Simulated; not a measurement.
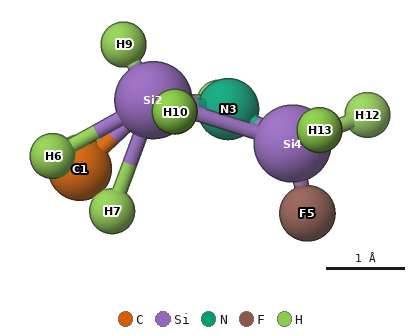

Fig. 1: The input geometry (ball-and-stick view, seen at a tilt; atoms are numbered from 1 in the order of the input). Bond lengths as drawn: C–H 0.51 to 0.83 Å, C–Si 1.33 Å, F–Si 0.94 Å, H–N 0.56 Å, H–Si 0.83 to 1.63 Å, N–Si 1.02 to 1.16 Å and Si–Si 1.91 Å.

# Run report: CH$_{8}$FNSi$_{2}$, single-point calculation

CH$_{8}$FNSi$_{2}$, computed with RKS PBE0/pcseg-2.

Some settings of this run were made unusual or wrong on purpose. The geometry was changed on purpose from one at this level: PBE0-D4/def2-TZVP. Figures and captions count atoms from 1; the log counts them from 0 in places.

## Input file
```yaml
crystal:
  periodic: [false, false, false]
  atoms:
    - {symbol: C, position_ang: [-0.281288, -0.051083, 1.460925]}
    - {symbol: Si, position_ang: [0.106849, 0.610501, 0.370050]}
    - {symbol: N, position_ang: [-0.285733, 0.176175, -0.628007]}
    - {symbol: Si, position_ang: [0.304660, -0.403002, -1.232568]}
    - {symbol: F, position_ang: [0.250917, -1.344093, -1.204661]}
    - {symbol: H, position_ang: [-0.051121, 0.241360, 1.810099]}
    - {symbol: H, position_ang: [-0.106553, -0.674608, 1.218285]}
    - {symbol: H, position_ang: [-1.091832, -0.017235, 1.282244]}
    - {symbol: H, position_ang: [-0.150563, 1.381607, 0.523103]}
    - {symbol: H, position_ang: [1.161468, 0.540984, 0.325397]}
    - {symbol: H, position_ang: [-0.840631, 0.210682, -0.636363]}
    - {symbol: H, position_ang: [-0.134177, -0.370620, -2.361032]}
    - {symbol: H, position_ang: [1.299835, -0.186655, -1.439972]}
basis:
  gaussian: {orbitals: pcseg-2, nuclear_model: gaussian}
hamiltonian: {xc: {name: PBE0}}
scf: {lower_state_search: off}
output: {forces: true}
```

Launched with:
```bash
dft run in.yaml --threads 4 --pin off --events-out ev --progress --plain --max-ram 10444MiB
```

## What the program printed
```
Functional definition: PBE0
  name "PBE0"
  cite "Adamo & Barone, J. Chem. Phys. 110, 6158 (1999) doi:10.1063/1.478522"
  cite "Perdew, Burke & Ernzerhof, Phys. Rev. Lett. 77, 3865 (1996) doi:10.1103/PhysRevLett.77.3865"
  parent pbe
  parameter a = 0.25
  parameter kappa = 0.804
  parameter beta = 0.06672455060314922
  exchange = (1 - a)*pbe_x(kappa = kappa, mu = beta*pi^2/3) + a*exact_x
  correlation = pbe_c(beta = beta)
these checks for a lower state are left out or cut short: stability, starts, cluster_reference, orbital_swaps, neighbouring_geometries, increment
1473 factors; their error is unknown
mean field evaluation 1: about -20930.9629 eV, gradient 1.7e2 eV
mean field evaluation 2: about -20881.2958 eV, gradient 2.1e2 eV
mean field evaluation 4: about -20971.2595 eV, gradient 1.3e1 eV
mean field evaluation 8: about -20971.5098 eV, gradient 2.2e-1 eV
mean field evaluation 16: about -20971.5853 eV, gradient 2.3e-3 eV
mean field -20971.58533702 eV, -770.6915460844 hartree, gradient 9.7e-7 eV, S^2 0.000000; 0 other end points of the search recorded, 0 dependent functions left out
the calculation of the forces begins
reference -20971.58537420 eV, -770.6915474509 hartree; 29, 29 occupied and 241, 241 virtual orbitals, 1473 factors
Total energy: -20971.58537420 eV, -770.6915474509 hartree
Atom 0 at    -0.281288    -0.051083     1.460925 Å, force   -72.543742   -61.659041   -58.103126 eV/Å
Atom 1 at     0.106849     0.610501     0.370050 Å, force    32.484212    -9.764529    25.550781 eV/Å
Atom 2 at    -0.285733     0.176175    -0.628007 Å, force     8.035795    43.471177    20.799519 eV/Å
Atom 3 at     0.304660    -0.403002    -1.232568 Å, force    69.263852   120.718194   -80.688542 eV/Å
Atom 4 at     0.250917    -1.344093    -1.204661 Å, force   -10.242703  -210.896503     9.120171 eV/Å
Atom 5 at    -0.051121     0.241360     1.810099 Å, force    66.492182    83.878240   104.650397 eV/Å
Atom 6 at    -0.106553    -0.674608     1.218285 Å, force    12.765614   -43.084646   -13.291841 eV/Å
Atom 7 at    -1.091832    -0.017235     1.282244 Å, force   -18.144452     1.037269    -1.353691 eV/Å
Atom 8 at    -0.150563     1.381607     0.523103 Å, force   -18.672842    60.700073    11.179433 eV/Å
Atom 9 at     1.161468     0.540984     0.325397 Å, force    22.191950    -0.813304    -0.127546 eV/Å
Atom 10 at    -0.840631     0.210682    -0.636363 Å, force  -110.840791     7.495889    -2.381313 eV/Å
Atom 11 at    -0.134177    -0.370620    -2.361032 Å, force    -3.838306     2.499771   -11.067452 eV/Å
Atom 12 at     1.299835    -0.186655    -1.439972 Å, force    23.049231     6.417409    -4.286792 eV/Å
Dipole moment:    -0.371286    -0.071377     0.452447 e Å
Checks for a lower state left out: stability, starts, cluster_reference, orbital_swaps, neighbouring_geometries, increment
```

## What the run reported

- outcome: converged
- total energy: −20971.5854 eV
- largest force (length of the vector): 211.342 eV/Å
- dipole moment: 2.83 D
- hardware: 4 threads of INTEL XEON PLATINUM @ 2.30GHz, 23 GiB of memory available, shared host
- wall time: 2.9 s (CPU time 10 s)
- peak memory: 0.88 GiB

The input was spoiled on purpose: squeeze. The program still converged; that alone doesn't make its numbers results for the intended system.

Hardware: 4 threads of Intel Xeon Platinum 8581C. The machine was shared with other jobs. The program was a development build.
